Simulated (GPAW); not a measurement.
**How the form of the self-energy moves the gap of InF3 (R-3c)**

Aim: compare treatments of exchange, screening and correlation for the gap of InF3 (R-3c).

Program: GPAW 26.7.0. Level of theory: LDA and many-body steps on it, plane waves. Results are calculated unless marked as measured.

### Step 1. Set-up

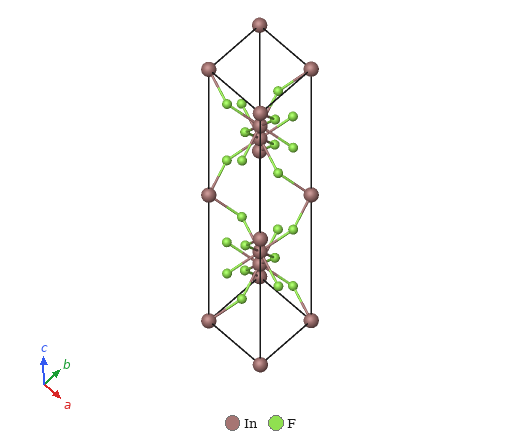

The starting structure, seen from a free direction (indium brown, fluorine green). This picture shows the conventional cell, with its axes. Bonds to atoms that aren't drawn are left out. Some periodic images of atoms are drawn too.

As a file:

```cif
data_structure
_symmetry_space_group_name_H-M 'R-3c:H'
_symmetry_Int_Tables_number 167
_cell_length_a 5.2043
_cell_length_b 5.2043
_cell_length_c 14.7225
_cell_angle_alpha 90.000
_cell_angle_beta 90.000
_cell_angle_gamma 120.000
_cell_volume 345.33
loop_
_atom_site_label
_atom_site_type_symbol
_atom_site_symmetry_multiplicity
_atom_site_Wyckoff_symbol
_atom_site_fract_x
_atom_site_fract_y
_atom_site_fract_z
_atom_site_occupancy
In1 In 6 b 0.66667 0.33333 0.33333 1
F1 F 18 e 0.64571 0.64571 0.25000 1
```

The cell and positions are those that the Materials Project relaxed with its own functionals (PBE, PBE+U or r2SCAN), kept fixed.

### Step 2. Empty states on the mesh, 4×4×4 mesh, 146 bands

This step: GPAW 26.7.0; DFT, LDA, plane waves, PAW.

The sums over transitions need many empty states on a uniform mesh; this step solves for them.

run.py reads:

```python
import json
import numpy as np
from gpaw.mpi import world
from gpaw import GPAW

calc = GPAW('gs.gpw').fixed_density(kpts={'size': (4, 4, 4), 'gamma': True},
    nbands=170,
    convergence={'bands': 146},
    txt='nscf.txt')
calc.write('full.gpw', mode='all')
res = {}
kpts = calc.get_ibz_k_points()
res['kpts'] = kpts
res['eigenvalues'] = [calc.get_eigenvalues(kpt=k) for k in range(len(kpts))]
res['n_electrons'] = calc.get_number_of_electrons()

if world.rank == 0:
    with open('result.json', 'w') as f:
        json.dump(res, f, default=lambda x: x.tolist())
```

Started as:

```
$ mpirun -n 8 gpaw python run.py
```

Numbers of over 12 decimals in the logs are rounded to 6 here.

The log of the run:

```text
Diagonalizing LCAO Hamiltonian
Converting LCAO to pw mode
convergence criteria:
- Maximum integral of absolute [eigenst]ate change: 4e-08 eV^2 / valence electron
maximum number of iterations: 100

SCF iterations
|iter     |     time |      energy | eigst |  dens |
|iter:   1|  |             | +3.86 |       |
|iter:   2|  |             | +2.64 |       |
|iter:   3|  |             | +1.59 |       |
[...]
|iter:  14|  |             | -6.91 |       |
|iter:  15|  |             | -7.12 |       |
|iter:  16|  |             | -7.69c|       |
SCF steps: 16
  __  _  _
 | _ |_)|_||  |
 |__||  | ||/\| - 26.7.0

Input parameters:
  mode=PW(ecut=600.0),
  convergence={'bands': 146},
  gpts=array([35, 35, 35]),
  kpts=MonkhorstPack(size=(4, 4, 4), gamma=True),
  maxiter=100,
  nbands=170,
  occupations=Occupations(name='fermi-dirac', width=0.001, fixmagmom=False),
  parallel={},
  xc=XC(name='LDA')
# Writing to full.gpw (mode='all')
  [... matrices ...]

timing:  # [seconds]
  Total: 0.192  # ━━━━━━━━━━━━━━━━━━━━━━━━━━━━━━━━━━━━━━━━━━━━━━━━━━━━━━━━━━━
```

The job ended after 72 s (8 MPI ranks of Intel Xeon Platinum 8259CL at 2.50GHz (Skylake/Cascade Lake), shared host; peak memory 2.4 GiB).

This step gave:

```yaml
gap: 4.001 eV
k_of_the_valence_top: 0.5, 0.5, 0
k_of_the_conduction_bottom: 0, 0, 0
least_direct_gap: 4.036 eV
k_points_computed: 14
lowest_point_of_the_top_converged_band_above_the_valence_top: 56.6964 eV
```

On this mesh the gap is 4.001 eV.

### Step 3. G0W0, Godby-Needs plasmon pole

G0W0 replaces the xc potential by the self-energy, built once from these orbitals. Only a window of levels is corrected, while the sums run over the empty bands that the input names.

This step: G0W0 with a vertex from the rALDA kernel on LDA, plane waves, PAW.

run.py reads:

```python
import json
import numpy as np
from gpaw.mpi import world
from gpaw.response.g0w0 import G0W0

gw = G0W0('full.gpw',
    filename='gw',
    kpts=[0, 11],
    bands=(32, 36),
    ecut=65,
    nbands=136,
    integrate_gamma='WS',
    ppa=True,
    xc='rALDA',
    fxc_mode=None,
    fxc_modes=['GWP', 'GWS', 'GWG'],
    do_GW_too=True)
gw.calculate()
res = {mode: {k: v for k, v in r.items() if k != 'sigma_eskwn'}
       for mode, r in gw.all_results.items()}

if world.rank == 0:
    with open('result.json', 'w') as f:
        json.dump(res, f, default=lambda x: x.tolist())
```

Started as:

```
$ mpirun -n 8 gpaw python run.py
```

The log of the run:

```text
Using integrator: PointIntegrator
FrequencyGridDescriptor(from 0.000+0.000j to 0.000+27.211j eV, 2 points)
Nonperiodic BCs:  [False False False]
Using integrator: PointIntegrator
FrequencyGridDescriptor(from 0.000+0.000j to 0.000+27.211j eV, 2 points)
Nonperiodic BCs:  [False False False]
  ___  _ _ _
 |   || | | |
 | | || | | |
 |__ ||_____|
 |___|

BZ k-points: Symmetries present (total): 6

  [... matrices ...]
64 k-points: 4 x 4 x 4 Monkhorst-Pack grid + [1/8,1/8,1/8]
14 k-points in the irreducible part of the Brillouin zone
       k-points in crystal coordinates                weights
   0:     0.00000000    0.00000000    0.00000000          1/64
   1:     0.25000000    0.00000000   -0.25000000          6/64
   2:     0.25000000    0.00000000    0.00000000          6/64
   3:     0.25000000    0.25000000   -0.25000000          6/64
   4:     0.25000000    0.25000000    0.00000000          6/64
   5:     0.25000000    0.25000000    0.25000000          2/64
   6:     0.50000000    0.00000000    0.00000000          3/64
   7:     0.50000000    0.00000000    0.25000000          6/64
   8:     0.50000000    0.25000000   -0.25000000          6/64
   9:     0.50000000    0.25000000    0.00000000          6/64
          ...
  13:     0.50000000    0.50000000    0.50000000          1/64

Distributing spins, k-points and bands (1 x 2 x 4) over 8 processes
Number of blocks: 1

Quasi particle states:
k-points (IBZ indices): [0, 11]
Band range: (32, 36)
  [... matrices ...]
Computational parameters:
Plane wave cut-off: 65 eV
Number of bands: 136
Coulomb cutoff: None
Broadening: 0.1 eV

fxc modes: GW, GWG, GWP, GWS
Kernel: rALDA
Using Godby-Needs plasmon-pole approximation:
  Fitting energy: i*E0, E0 = 1.000 Hartree
Summing all q:

Calculating screened Coulomb potential
No Coulomb truncation
FrequencyGridDescriptor(from 0.000+0.000j to 0.000+27.211j eV, 2 points)
Removing empty qpoint cache files...

Calculating chi0 body with:
    Ground state adapter containing:
    Number of spins: 1
    Number of kpoints: 64
    Number of irreducible kpoints: 14
    Number of completely occupied states: 34
    Number of partially occupied states: 34
    Occupied states memory: 22.243500 M / cpu

    Linear response parametrization:
    q_c: [0.0, 0.0, 0.0]
    Number of frequency points: 2
    Planewave cutoff: 65.0
    Number of bands: 136
    Number of planewaves: 139
    Broadening (eta): 1e-06
    comm.size: 8
    kncomm.size: 8
    blockcomm.size: 1

    Memory estimate of potentially large arrays:
        chi0_wGG: 0.589630 M / cpu
Integrating chi0 body.

Symmetries of q_c:
    Direct symmetries (Uq -> q): 6
    Indirect symmetries (TUq -> q): 0
In total 6 allowed symmetries.

  [... matrices ...]
14 groups of equivalent kpoints. 78.125% reduction.

Integral kind: response function
Integrating chi0 head and wings.

Symmetries of q_c:
    Direct symmetries (Uq -> q): 6
    Indirect symmetries (TUq -> q): 0
In total 6 allowed symmetries.

  [... matrices ...]
14 groups of equivalent kpoints. 78.125% reduction.

Integral kind: response function wings
Calculating rALDA kernel at 65.0 eV cutoff
q point 0 complete
q point 1 complete
q point 2 complete
q point 3 complete
q point 4 complete
q point 5 complete
[...]
q point 11 complete
q point 12 complete
q point 13 complete

[... the further q-points ...]

Results:
f:      Occupation numbers
eps:     KS-eigenvalues [eV]
vxc:     KS vxc [eV]
exx:     Exact exchange [eV]
sigma:   Self-energies [eV]
dsigma:  Self-energy derivatives
Z:       Renormalization factors
qp:      QP-energies [eV]

k-point 0 (0): (0.000, 0.000, 0.000)                GWP
band       f     eps     vxc     exx   sigma  dsigma       Z      qp
                                                                  GWP
  32   1.000  -1.022 -24.799 -32.263   5.667  -0.271   0.787  -2.436
  33   1.000  -1.022 -24.799 -32.263   5.667  -0.271   0.787  -2.436
  34   0.000   3.014 -16.532 -11.641  -2.544  -0.156   0.865   5.044
  35   0.000   8.480 -22.189 -15.062  -3.028  -0.214   0.824  11.856
                                                                  GWS
  32   1.000  -1.022 -24.799 -32.263   5.185  -0.241   0.806  -2.859
  33   1.000  -1.022 -24.799 -32.263   5.185  -0.241   0.806  -2.859
[...]
GWG
[...]
GW
[...]
k-point 1 (11): (0.500, 0.500, 0.000)                GWP
band       f     eps     vxc     exx   sigma  dsigma       Z      qp
                                                                  GWP
[...]
GWS
[...]
GWG
[...]
GW
[...]
33   1.000  -0.987 -24.831 -32.313   5.393  -0.253   0.798  -2.654
  34   0.000   5.573 -20.209 -14.518  -2.508  -0.172   0.853   8.290
  35   0.000   7.135 -21.280 -14.818  -2.776  -0.183   0.845  10.251
```

The job ended after 15 min (8 MPI ranks; peak memory 16 GiB; 2 h of CPU time).

Numbers from this step:

| Property | Result |
| --- | --- |
| gap with the vertex in the polarisability | 7.380 eV |
| gap with the vertex in the self-energy | 8.027 eV |
| gap with the vertex in both | 7.798 eV |
| G0W0 gap on the points computed | 7.646 eV |
| least direct G0W0 gap on the computed points | 7.785 eV |
| Z at the valence top | 0.8081 |
| Z at the conduction bottom | 0.8701 |
| starting gap on the mesh | 4.001 eV |
| k of the valence top | 0.5, 0.5, 0 |
| k of the conduction bottom | 0, 0, 0 |

The gap on the mesh goes from 4.00 eV to 7.65 eV, a correction of +3.65 eV.

### Step 4. G0W0 with rALDA vertex

Changes to run.py since step 3:

```diff
@@ -9,4 +9,4 @@
     bands=(32, 36),
-    ecut=65,
-    nbands=136,
+    ecut=39,
+    nbands=63,
     integrate_gamma='WS',
@@ -14,5 +14,3 @@
     xc='rALDA',
-    fxc_mode=None,
-    fxc_modes=['GWP', 'GWS', 'GWG'],
-    do_GW_too=True)
+    fxc_mode='GWG')
 gw.calculate()
```

Started as:

```
$ mpirun -n 8 gpaw python run.py
```

The log of the run:

```text
Using integrator: PointIntegrator
FrequencyGridDescriptor(from 0.000+0.000j to 0.000+27.211j eV, 2 points)
Nonperiodic BCs:  [False False False]
Using integrator: PointIntegrator
FrequencyGridDescriptor(from 0.000+0.000j to 0.000+27.211j eV, 2 points)
Nonperiodic BCs:  [False False False]
  ___  _ _ _
 |   || | | |
 | | || | | |
 |__ ||_____|
 |___|

BZ k-points: Symmetries present (total): 6

  [... matrices ...]
64 k-points: 4 x 4 x 4 Monkhorst-Pack grid + [1/8,1/8,1/8]
14 k-points in the irreducible part of the Brillouin zone
       k-points in crystal coordinates                weights
   0:     0.00000000    0.00000000    0.00000000          1/64
   1:     0.25000000    0.00000000   -0.25000000          6/64
   2:     0.25000000    0.00000000    0.00000000          6/64
[...]
9:     0.50000000    0.25000000    0.00000000          6/64
          ...
  13:     0.50000000    0.50000000    0.50000000          1/64

Distributing spins, k-points and bands (1 x 2 x 4) over 8 processes
Number of blocks: 1

Quasi particle states:
k-points (IBZ indices): [0, 11]
Band range: (32, 36)
  [... matrices ...]
Computational parameters:
Plane wave cut-off: 39 eV
Number of bands: 63
Coulomb cutoff: None
Broadening: 0.1 eV

fxc modes: GWG
Kernel: rALDA
Using Godby-Needs plasmon-pole approximation:
  Fitting energy: i*E0, E0 = 1.000 Hartree
Summing all q:

Calculating screened Coulomb potential
No Coulomb truncation
FrequencyGridDescriptor(from 0.000+0.000j to 0.000+27.211j eV, 2 points)
Removing empty qpoint cache files...

Calculating chi0 body with:
    Ground state adapter containing:
    Number of spins: 1
    Number of kpoints: 64
    Number of irreducible kpoints: 14
    Number of completely occupied states: 34
    Number of partially occupied states: 34
    Occupied states memory: 22.243500 M / cpu

    Linear response parametrization:
    q_c: [0.0, 0.0, 0.0]
    Number of frequency points: 2
    Planewave cutoff: 39.0
    Number of bands: 63
    Number of planewaves: 59
    Broadening (eta): 1e-06
    comm.size: 8
    kncomm.size: 8
    blockcomm.size: 1

    Memory estimate of potentially large arrays:
        chi0_wGG: 0.106232 M / cpu
Integrating chi0 body.

Symmetries of q_c:
    Direct symmetries (Uq -> q): 6
    Indirect symmetries (TUq -> q): 0
In total 6 allowed symmetries.

  [... matrices ...]
14 groups of equivalent kpoints. 78.125% reduction.

Integral kind: response function
Integrating chi0 head and wings.

Symmetries of q_c:
    Direct symmetries (Uq -> q): 6
    Indirect symmetries (TUq -> q): 0
In total 6 allowed symmetries.

  [... matrices ...]
14 groups of equivalent kpoints. 78.125% reduction.

Integral kind: response function wings
Calculating rALDA kernel at 39.0 eV cutoff
q point 0 complete
q point 1 complete
q point 2 complete
[...]
q point 12 complete
q point 13 complete

[... the further q-points ...]

Results:
f:      Occupation numbers
eps:     KS-eigenvalues [eV]
vxc:     KS vxc [eV]
exx:     Exact exchange [eV]
sigma:   Self-energies [eV]
dsigma:  Self-energy derivatives
Z:       Renormalization factors
qp:      QP-energies [eV]

k-point 0 (0): (0.000, 0.000, 0.000)                GWG
band       f     eps     vxc     exx   sigma  dsigma       Z      qp
                                                                  GWG
  32   1.000  -1.022 -24.799 -32.263   4.657  -0.254   0.797  -3.260
  33   1.000  -1.022 -24.799 -32.263   4.657  -0.254   0.797  -3.260
  34   0.000   3.014 -16.532 -11.641  -1.936  -0.143   0.875   5.599
[...]
k-point 1 (11): (0.500, 0.500, 0.000)                GWG
band       f     eps     vxc     exx   sigma  dsigma       Z      qp
                                                                  GWG
[...]
34   0.000   5.573 -20.209 -14.518  -2.100  -0.168   0.856   8.648
  35   0.000   7.135 -21.280 -14.818  -2.376  -0.172   0.853  10.621
```

Elapsed: 4.1 min, on 8 MPI ranks; peak memory 9.8 GiB; 33 min of CPU time.

Numbers from this step:

- quasiparticle gap on the points computed: 8.688 eV
- least direct quasiparticle gap on the computed points: 8.860 eV
- Z at the valence top: 0.8090
- Z at the conduction bottom: 0.8751
- starting gap on the mesh: 4.001 eV
- k of the valence top: 0.5, 0.5, 0
- k of the conduction bottom: 0, 0, 0

Against G0W0 in GPAW (4×4×4 mesh, 136 bands, screening to 65 eV, Godby-Needs plasmon pole), the gap moves by +1.042 eV.

### Step 5. The runs together

Times are wall times on 8 MPI ranks of Intel Xeon Platinum 8259CL at 2.50GHz (Skylake/Cascade Lake), shared host, good to a factor of about two.

| run | mesh | bands | screening cutoff (eV) | DFT gap (eV) | gap on the mesh (eV) | direct (eV) | time |
| --- | --- | --- | --- | --- | --- | --- | --- |
| G0W0, Godby-Needs plasmon pole | 4×4×4 | 136 | 65 | 4.001 | 7.646 | 7.785 | 15 min |
| G0W0 with rALDA vertex | 4×4×4 | 63 | 39 | 4.001 | 8.688 | 8.860 | 4.1 min |

### Step 6. What came out

```
G0W0, Godby-Needs plasmon pole : 7.646 eV
G0W0 with rALDA vertex         : 8.688 eV
known limits                   : not at the basis limit; no spin-orbit coupling
```

What this shows: G0W0 with rALDA vertex: +1.042 eV against G0W0, Godby-Needs plasmon pole, at other bands or cutoff, so not like for like. With the rALDA kernel as a vertex the gap is 7.38 eV (in the polarisability), 8.03 eV (in the self-energy) and 7.80 eV (in both), against 7.65 eV without. Bands and cutoff are finite, so the gap is not at the basis limit. The miss can reach some tenths of an eV and take either sign; the mesh is an error of its own. These stock PAW sets were not made for GW. In the G0W0 runs levels were corrected at 2 k points alone, so a gap called «on the mesh» is the least over those, and an edge elsewhere would be missed. Mesh or cutoff lie under what a gap needs, so these runs test behaviour and cost; their gaps are not to be quoted. The many-body steps are scalar-relativistic: spin-orbit coupling is not in them.

[Paths, hosts, dates, memory and timing lines, banners, echoed tables and standing remarks are left out of the program output.]

[Logs are printed without paths, hosts, clocks, repeated set-up lines and the standing remarks that a program may print on its own settings, such as how far it seeks lower states.]

[Runs of the session that timed out or met a known fault of the program may be left out.]

[Hosts, paths, dates, database ids (printed as entryN), source tags and the programs' standing remarks are cut or masked in the printed files.]
